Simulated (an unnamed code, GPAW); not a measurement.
# HfS2 (model structure) sheet: optical absorption, part 2 of 2

Aim: how much light one layer of HfS2 (model structure) absorbs, and at which energies. The structure is a model built here, which may or may not match a known phase. The cell is first relaxed with the unnamed code.

GPAW 26.7.0; DFT, RPBE, plane-wave PAW (GPAW data sets), scalar-relativistic, RPA, optical limit.

So far: Set-up; Relaxation.

**3. Ground state**

The self-consistent density comes first; it also tells whether there is a gap, which decides the occupations and the need for a Drude term.

This step: DFT, RPBE, plane-wave PAW (GPAW data sets), scalar-relativistic, ground state (GPAW 26.7.0).

The cell differs from the one that the last finished run ended in (c 29.611 → 18.803 Å).

The input, gs.py:

```python
from ase import Atoms
from ase.dft.bandgap import bandgap
from gpaw import GPAW, PW, FermiDirac

atoms = Atoms(['Hf', 'S', 'S'],
              cell=[[3.69042440, 0.00000000, 0.00000000],
                    [-1.84521220, 3.19600128, 0.00000000],
                    [0.00000000, 0.00000000, 18.80316428]],
              scaled_positions=[[0.00000000, 1.00000000, 0.49999979],
                                [0.66666667, 0.33333333, 0.57685821],
                                [0.33333333, 0.66666667, 0.42314179]],
              pbc=[True, True, False])
atoms.calc = GPAW(mode=PW(400), xc='RPBE', kpts={'size': (7, 7, 1), 'gamma': True},
                  occupations=FermiDirac(0.05), maxiter=150, txt='gs.txt')
print('energy (eV)', atoms.get_potential_energy())
print('Fermi level (eV)', atoms.calc.get_fermi_level())
print('valence electrons', atoms.calc.get_number_of_electrons())
print('gap (eV)', bandgap(atoms.calc, output=None)[0])
print('direct gap (eV)', bandgap(atoms.calc, direct=True, output=None)[0])
atoms.calc.write('gs.gpw')
```

The run is started by

```console
> OMP_NUM_THREADS=1 python gs.py
```

Numbers of over 12 decimals in the logs are rounded to 6 here.

Log:

```text
__  _  _
 | _ |_)|_||  |
 |__||  | ||/\| - 26.7.0

Versions:
  Python: 3.12.14
  ASE:    3.29.0
  Numpy:  2.5.5
  Scipy:  1.18.1
  Libxc:  7.0.0

Input parameters:
  mode=PW(ecut=400.0),
  kpts=MonkhorstPack(size=(7, 7, 1), gamma=True),
  maxiter=150,
  occupations=Occupations(name='fermi-dirac', width=0.05, fixmagmom=False),
  xc=XC(name='RPBE')

Diagonalizing LCAO Hamiltonian
Converting LCAO to pw mode

         Hf     S

            S

Atoms  # Å, Bohr magnetons
|   | symbol |         x |        y |         z |    initial magnetic moments |
| 0 |     Hf | -1.845212 | 3.196001 |  9.401578 | ( 0.0000,  0.0000,  0.0000) |
| 1 |      S |  1.845212 | 1.065334 | 10.846760 | ( 0.0000,  0.0000,  0.0000) |
| 2 |      S | -0.000000 | 2.130668 |  7.956405 | ( 0.0000,  0.0000,  0.0000) |

Unit cell  # Å
| periodic |         x |        y |         z |   lengths |     angles |
|      yes |  3.690424 | 0.000000 |  0.000000 |  3.690424 |  90.000000 |
|      yes | -1.845212 | 3.196001 |  0.000000 |  3.690424 |  90.000000 |
|       no |  0.000000 | 0.000000 | 18.803164 | 18.803164 | 120.000000 |

Number of symmetries: 6
Symmetry operations  # r_c * U_cc + t_c -> r_c
|   | kind |            matrix            |
| 0 |  σ   |  1, 1, 0,  0,-1, 0,  0, 0, 1 |
| 1 |  E   |  1, 0, 0,  0, 1, 0,  0, 0, 1 |
| 2 |  C3  |  0, 1, 0, -1,-1, 0,  0, 0, 1 |
| 3 |  σ   |  0,-1, 0, -1, 0, 0,  0, 0, 1 |
| 4 |  σ   | -1, 0, 0,  1, 1, 0,  0, 0, 1 |
| 5 |  C3  | -1,-1, 0,  1, 0, 0,  0, 0, 1 |

BZ-sampling:
  Number of BZ points: 49
  Number of IBZ points: 8

  Monkhorst-Pack size: [7, 7, 1]
  Monkhorst-Pack shift: [0, 0, 0]

K-points  # in reciprocal-cell coordinates
|   |                                coordinates |     weight |
| 0 | (  0.00000000,   0.00000000,   0.00000000) | 0.02040816 |
| 1 | (  0.14285714,   0.00000000,   0.00000000) | 0.12244898 |
| 2 | (  0.28571429,  -0.14285714,   0.00000000) | 0.12244898 |
| 3 | (  0.28571429,   0.00000000,   0.00000000) | 0.12244898 |
| 4 | (  0.42857143,  -0.14285714,   0.00000000) | 0.24489796 |
| 5 | (  0.42857143,   0.00000000,   0.00000000) | 0.12244898 |
| 6 | (  0.42857143,   0.28571429,   0.00000000) | 0.12244898 |
| 7 | (  0.42857143,   0.42857143,   0.00000000) | 0.12244898 |

Plane wave coefficients: 4076
Cutoff: 400.0 eV

Spin-components: 1 (collinear spins)
Bands:           19
Projectors:      16
Spin-degeneracy: 2
Datatype:        complex128

Parallelization:
  kpt:    1
  domain: 1
  band:   1

Density:
  Valence electrons: 24.0
  Components: 1
  Grid points: [18 18 90]
  Charge: 0.0  # |e|

Potential:
  Grid points: [18 18 90]

species:
  Hf:
    name:    Hafnium
    id:
    Z:       72.0
    valence: 12
    core:    60
    charge:  0.0  # [|e|]
    compensation charges:
      type: gauss
      rc: 0.41  # [Å]
      lmax: 2
    cutoffs:
      filter: 2.36  # [Å]
      core: 4.02  # [Å]
    projectors
    | kind |    occ | energy [eV] | rcut [Å] |
    |   5s |  2.000 |     -66.835 |    1.397 |
    |   6s |  2.000 |      -5.043 |    1.397 |
    |   5p |  6.000 |     -35.601 |    1.307 |
    |   6p |  0.000 |      -1.407 |    1.307 |
    |   5d |  2.000 |      -2.651 |    1.334 |
    |    d |        |      24.560 |    1.334 |

    Using partial waves for Hf as LCAO basis

  S:
    name:    Sulfur
    id:
    Z:       16.0
    valence: 6
    core:    10
    charge:  0.0  # [|e|]
    compensation charges:
      type: gauss
      rc: 0.24  # [Å]
      lmax: 2
    cutoffs:
      filter: 1.77  # [Å]
      core: 1.66  # [Å]
    projectors
    | kind |    occ | energy [eV] | rcut [Å] |
    |   3s |  2.000 |     -17.247 |    0.974 |
    |   3p |  4.000 |      -6.991 |    0.979 |
    |    s |        |       9.964 |    0.974 |
    |    p |        |      20.220 |    0.979 |
    |    d |        |       0.000 |    0.900 |

    Using partial waves for S as LCAO basis

Reference energy: -431621.718146  # eV

eigensolver:
  PPCG
  Converge bands: occupied
  niter=2

density mixing:
  MSR1-Mixer
  Pratt-step length: 0.05
  Maximum mixing coefficient: 0.75
  Old densities: 10
  SVD Regularization: 0.005
  Good broyden scale: 1.0
  Trust region scale: 1.0
  Backstep threshold: 4.0
  History deletion threshold: 6.0
  Fourier metric: weight=20.0, sigma=0.015

occupation numbers:
  Fermi-Dirac:
    width: 0.0500  # eV

poisson solver:
  ecut: 3200.0  # eV

xc functional:
  name: RPBE with 2 nearest neighbor stencil

convergence criteria:
- Maximum [total energy] change in last 3 cyles: 0.0005 eV / valence electron
- Maximum integral of absolute [dens]ity change: 0.0001 electrons / valence electron
- Maximum integral of absolute [eigenst]ate change: 4e-08 eV^2 / valence electron
maximum number of iterations: 150

SCF iterations
|iter     |      energy | eigst |  dens |
|iter:   1||  -20.376135 | -0.09 |       |
|iter:   2||  -20.165321 | -1.55 | -0.99 |
|iter:   3||  -19.484380 | -1.03 | -1.04 |
|iter:   4||  -19.488815 | -2.17 | -1.53 |
|iter:   5||  -19.493551c| -2.92 | -1.81 |
|iter:   6||  -19.492762c| -3.16 | -2.06 |
|iter:   7||  -19.492803c| -4.16 | -3.22 |
|iter:   8||  -19.492810c| -4.71 | -3.58 |
|iter:   9||  -19.492811c| -5.23 | -4.25c|
|iter:  10||  -19.492811c| -5.65 | -4.42c|
|iter:  11||  -19.492811c| -6.15 | -5.03c|
|iter:  12||  -19.492811c| -6.57 | -5.61c|
|iter:  13||  -19.492811c| -7.04 | -6.02c|
|iter:  14||  -19.492811c| -7.46c| -6.45c|

Converged in 14 steps
Energy contributions relative to reference atoms: (reference = -431621.718146)

Energy contributions:
  Kinetic:          17.239238
  Coulomb:         -20.523334
  Zero:             -0.322788
  External:          0.000000
  Xc:              -15.885927
  Entropy:          -0.000000
  Spinorbit:         0.000000
  ----------------------------
  Free energy:     -19.492811
  Extrapolated:    -19.492811

dipole moment: (-6.698174, -11.601581, -0.000077)  # |e|*Ang

Fermi level: -2.186
Eigenvalues  # (at kpt = [0.000, 0.000, 0.000])
| band index |      eig [eV] | occ [0-2] |
|          0 |       -64.907 |     2.000 |
|        ... |               |           |
|          4 |       -15.498 |     2.000 |
|          5 |       -14.178 |     2.000 |
|          6 |        -6.698 |     2.000 |
|          7 |        -5.414 |     2.000 |
|          8 |        -5.414 |     2.000 |
|          9 |        -3.622 |     2.000 |
|         10 |        -2.905 |     2.000 |
|         11 |        -2.905 |     2.000 |
|         12 |        -0.754 |     0.000 |
|         13 |        -0.754 |     0.000 |
|         14 |         0.005 |     0.000 |
|         15 |         2.407 |     0.000 |
|         16 |         2.779 |     0.000 |
|         17 |         2.779 |     0.000 |
|         18 |         3.179 |     0.000 |

Gap: 1.492 eV
Transition (v -> c):
  (s=0, k=0, n=11, [0.00, 0.00, 0.00]) -> (s=0, k=5, n=12, [0.43, 0.00, 0.00])
Direct/indirect transitions are different
Direct gap: 2.151 eV
Transition at: (s=0, k=0, n=11, [0.00, 0.00, 0.00])
vacuum-level: 3.528  # V

--- standard output ---
energy (eV) -19.492811
Fermi level (eV) -2.186492
valence electrons 24.0
gap (eV) 1.492388
direct gap (eV) 2.151275
```

This step gave:

```
energy                 : -19.49 eV
Fermi energy           : -2.186 eV
gap on the k-mesh      : 1.492 eV
direct gap on the mesh : 2.151 eV
electrons              : 24
```

There is a gap, 1.49 eV on this mesh (points off the mesh can give less), so no carriers' term is needed.

**4. Bands for the response**

The response needs many more empty bands than the density does.

This step: DFT, RPBE, plane-wave PAW (GPAW data sets), scalar-relativistic, bands at fixed density (GPAW 26.7.0).

The input, nscf.py:

```python
from ase.dft.bandgap import bandgap
from gpaw import GPAW, FermiDirac

calc = GPAW('gs.gpw').fixed_density(kpts={'size': (18, 18, 1), 'gamma': True}, nbands=55, convergence={'bands': 49},
                                    occupations=FermiDirac(0.001), txt='nscf.txt')
print('gap (eV)', bandgap(calc, output=None)[0])
print('direct gap (eV)', bandgap(calc, direct=True, output=None)[0])
print('top band over the Fermi level (eV)', min(calc.get_eigenvalues(kpt=k)[48] for k in range(len(calc.get_ibz_k_points()))) - calc.get_fermi_level())
calc.write('full.gpw', mode='all')
```

The run is started by

```console
> OMP_NUM_THREADS=1 python nscf.py
```

Log:

```text
Diagonalizing LCAO Hamiltonian
Converting LCAO to pw mode
convergence criteria:
- Maximum integral of absolute [eigenst]ate change: 4e-08 eV^2 / valence electron
maximum number of iterations: 150

SCF iterations
|iter     |      energy | eigst |  dens |
|iter:   1||             | +3.41 |       |
|iter:   2||             | +2.10 |       |
|iter:   3||             | +1.18 |       |
|iter:   4||             | +0.03 |       |
|iter:   5||             | -0.86 |       |
|iter:   6||             | -1.77 |       |
|iter:   7||             | -2.48 |       |
|iter:   8||             | -3.26 |       |
|iter:   9||             | -3.92 |       |
|iter:  10||             | -4.66 |       |
|iter:  11||             | -5.27 |       |
|iter:  12||             | -5.95 |       |
|iter:  13||             | -6.51 |       |
|iter:  14||             | -7.02 |       |
|iter:  15||             | -7.41c|       |
SCF steps: 15
  __  _  _
 | _ |_)|_||  |
 |__||  | ||/\| - 26.7.0

Versions:
  Python: 3.12.14
  ASE:    3.29.0
  Numpy:  2.5.5
  Scipy:  1.18.1
  Libxc:  7.0.0

Input parameters:
  mode=PW(ecut=400.0),
  convergence={'bands': 49},
  gpts=array([18, 18, 90]),
  kpts=MonkhorstPack(size=(18, 18, 1), gamma=True),
  maxiter=150,
  nbands=55,
  occupations=Occupations(name='fermi-dirac', width=0.001, fixmagmom=False),
  parallel={},
  xc=XC(name='RPBE')

--- standard output ---
gap (eV) 1.462266
direct gap (eV) 2.151275
top band over the Fermi level (eV) 17.488349
```

This step gave:

- gap on the k-mesh: 1.462 eV

**5. Dielectric function, RPA**

Local fields let the induced charge screen the field inside the cell, which as a rule lowers ε, most along directions where the density is uneven.

This step: DFT, RPBE, plane-wave PAW (GPAW data sets), scalar-relativistic, RPA, optical limit (GPAW 26.7.0).

The input, df.py:

```python
from gpaw.response.df import DielectricFunction

df = DielectricFunction('full.gpw', frequencies={'type': 'nonlinear', 'domega0': 0.03, 'omega2': 8},
                        ecut=30,
                        eta=0.2,
                        nbands=49,
                        truncation='2D',
                        txt='df.txt')
for direction in ['x', 'z']:
    df.get_polarizability(xc='RPA', direction=direction, filename=f'df_{direction}.csv')
```

The run is started by

```console
> OMP_NUM_THREADS=1 python df.py
```

Log:

```text
Using integrator: PointIntegrator
NonLinearFrequencyDescriptor(from 0.000 to 83.625 eV, 524 points)
Nonperiodic BCs:  [False False  True]
Using integrator: PointIntegrator
NonLinearFrequencyDescriptor(from 0.000 to 83.625 eV, 524 points)
Nonperiodic BCs:  [False False  True]

Calculating chi0 body with:
    Ground state adapter containing:
    Number of spins: 1
    Number of kpoints: 324
    Number of irreducible kpoints: 37
    Number of completely occupied states: 12
    Number of partially occupied states: 12

    Linear response parametrization:
    q_c: [0.0, 0.0, 0.0]
    Number of frequency points: 524
    Planewave cutoff: 30.0
    Number of bands: 49
    Number of planewaves: 83
    Broadening (eta): 0.2

Integrating chi0 body.

Symmetries of q_c:
    Direct symmetries (Uq -> q): 6
    Indirect symmetries (TUq -> q): 6
In total 12 allowed symmetries.

37 groups of equivalent kpoints. 88.580247% reduction.

Integral kind: spectral function

Calculating chi0 optical extensions with:
    Ground state adapter containing:
    Number of spins: 1
    Number of kpoints: 324
    Number of irreducible kpoints: 37
    Number of completely occupied states: 12
    Number of partially occupied states: 12

    Linear response parametrization:
    Number of frequency points: 524
    Planewave cutoff: 30.0
    Number of bands: 49
    Number of planewaves: 83
    Broadening (eta): 0.2
Integrating chi0 head and wings.

Symmetries of q_c:
    Direct symmetries (Uq -> q): 6
    Indirect symmetries (TUq -> q): 6
In total 12 allowed symmetries.

37 groups of equivalent kpoints. 88.580247% reduction.

Integral kind: spectral function wings
```

Numbers from this step:

```
static polarisability along x : 3.361 Å
strongest absorbance peak     : 6.146 eV
peak absorbance               : 12.88 %
```

Some rows of df_x.csv (energy; Re and Im without local fields; Re and Im with them):

```text
0.000000, 3.809856, 0.000000, 3.360944, 0.000000
0.460735, 3.874933, 0.059309, 3.415880, 0.049996
0.943989, 4.108371, 0.146642, 3.612297, 0.122926
1.451455, 4.660543, 0.341243, 4.073047, 0.282244
1.984998, 6.082063, 1.254347, 5.242773, 1.001684
2.546682, 5.352120, 6.466473, 5.044139, 5.246257
3.138794, -0.043545, 3.346480, 0.040943, 3.127365
3.763875, 0.951841, 1.616278, 0.855362, 1.487519
4.424758, 2.149386, 1.842392, 1.917587, 1.631906
5.124608, 2.863792, 3.276453, 2.594113, 2.789382
5.866977, 1.133813, 3.946006, 1.259878, 3.404648
6.655862, -0.311093, 3.380133, -0.133858, 3.200020
7.495775, -0.841958, 2.175175, -0.825470, 2.140358
8.391833, -0.559901, 1.825774, -0.652930, 1.701251
9.349861, -0.647674, 1.726893, -0.754227, 1.475497
10.376517, -1.044969, 1.302941, -1.033408, 1.038765
11.479449, -0.646103, 0.931575, -0.633568, 0.569604
12.667487, -0.650440, 0.920791, -0.424184, 0.621420
13.950874, -0.894576, 0.779804, -0.448530, 0.682173
15.341572, -0.823729, 0.496874, -0.487010, 0.588498
16.853625, -0.671571, 0.266010, -0.444344, 0.345799
```

The absorbance of the free sheet, E ∥ x has structure finer than the step of the table below, so its rows give means over 1 eV, whole bins alone (the curve runs from 0 to 17.4 eV). Peaks (eV: height): 2.8: 9.78, 6.1: 12.9, 13.3: 5.72.

Values under the direct gap are tails of Lorentzian lines. Absorbance of the free sheet, E ∥ x against photon energy; means over each step:

```csv
photon energy (eV),"absorbance of the free sheet, E ∥ x (%)"
1,0.107
2,2.15
3,7.28
4,3.85
5,7.25
6,11.8
7,11.3
8,8.83
9,8.53
10,7.54
11,4.80
12,4.48
13,5.21
14,5.57
15,5.29
16,4.64
```

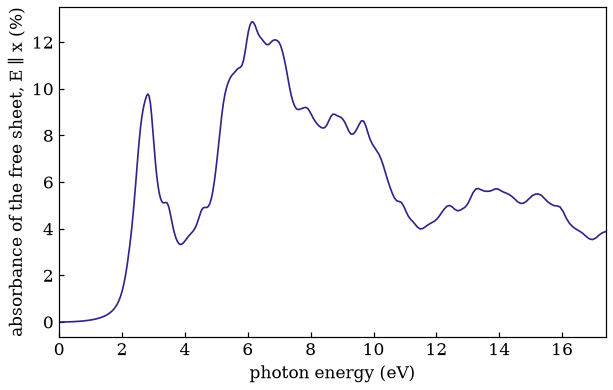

Absorbance of the free sheet, E ∥ x, plotted against photon energy.

The Im polarisability per area has structure finer than the step of the table below, so its rows give means over 2 eV, whole bins alone (the curve runs from 0 to 17.4 eV). Peaks (eV: height): E ∥ x 2.8: 6.09, 6.1: 3.81; E ∥ z 12.1: 0.254.

Values under the direct gap are tails of Lorentzian lines. The Im polarisability per area by photon energy; means over each step:

```csv
photon energy (eV),E ∥ x (Å),E ∥ z (Å)
2,2.25,0.00183
4,1.98,0.00961
6,3.32,0.0352
8,2.04,0.0527
10,1.23,0.0968
12,0.622,0.203
14,0.651,0.205
16,0.478,0.328
```

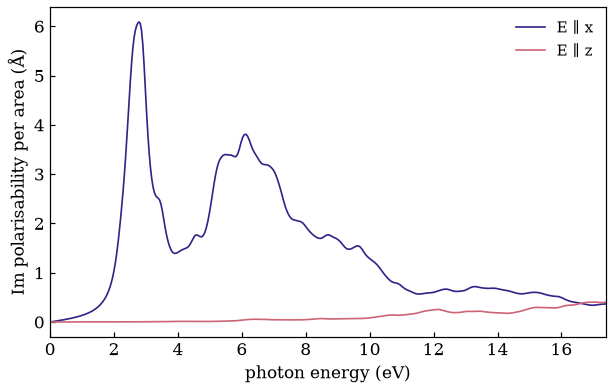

Im polarisability per area against photon energy.

Table of Re polarisability per area by photon energy:

```csv
photon energy (eV),E ∥ x (Å),E ∥ z (Å)
0,3.36,0.333
1,3.65,0.334
2,5.29,0.339
3,-0.0434,0.347
4,1.39,0.356
5,2.62,0.369
6,1.08,0.399
7,-0.611,0.378
8,-0.761,0.408
9,-0.773,0.420
10,-0.979,0.467
11,-0.840,0.474
12,-0.453,0.452
13,-0.352,0.430
14,-0.455,0.427
15,-0.434,0.519
16,-0.528,0.519
17,-0.414,0.485
```

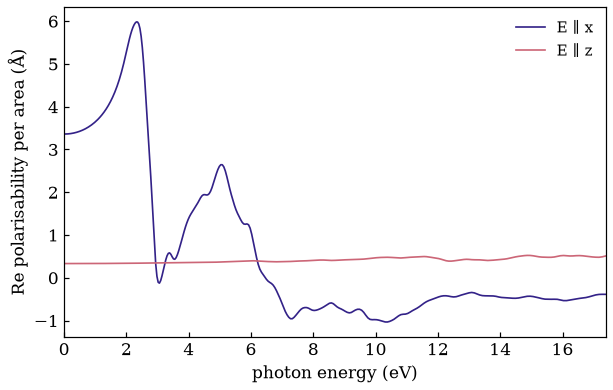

Re polarisability per area against photon energy.

**6. Summary of results**

| Quantity | Value |
| --- | --- |
| static polarisability along x | 3.36 Å |
| strongest absorbance peak | 6.15 eV |
| peak absorbance | 12.9 % |

**Reading.** At this level (RPBE, RPA) the HfS2 sheet has a static in-plane polarisability of 3.36 Å and absorbs 3.3 % of green light at normal incidence. In the base run the highest peak of the absorbance is 12.9 % of normally incident light, at 6.15 eV (E ∥ x, up to 17 eV). On the mesh the gap is 1.46 eV and the least direct gap 2.15 eV, so on this mesh the band edges lie at different points. Excitons and phonon-assisted transitions are missing; RPBE gaps are as a rule too small, which pulls the onset down and the polarisability up. Spin-orbit coupling is left out although heavy atoms are present. The sum runs over mesh points, so small or evenly spaced maxima can still be ripples of the mesh. The curves end at 17 eV, about where the summed bands run out. GPAW gives the polarisability directly, with the Coulomb interaction cut off across the sheet. In this version of GPAW the matrix elements of the optical limit are incomplete, which can lower ε − 1 by up to a tenth where first-row anions or d states rule, and shift it by more in d metals. Besides steps told in other documents, this task had 1 run with a known fault of program or setting; those not told in a step above aren't shown.

[Machine, clock and banner lines and Python warnings are left out of the logs.]

[Logs are printed without paths, hosts, clocks, repeated set-up lines and the standing remarks that a program may print on its own settings, such as how far it seeks lower states.]

[Hosts, paths, dates, database ids (printed as entryN), source tags and the programs' standing remarks are cut or masked in the printed files.]
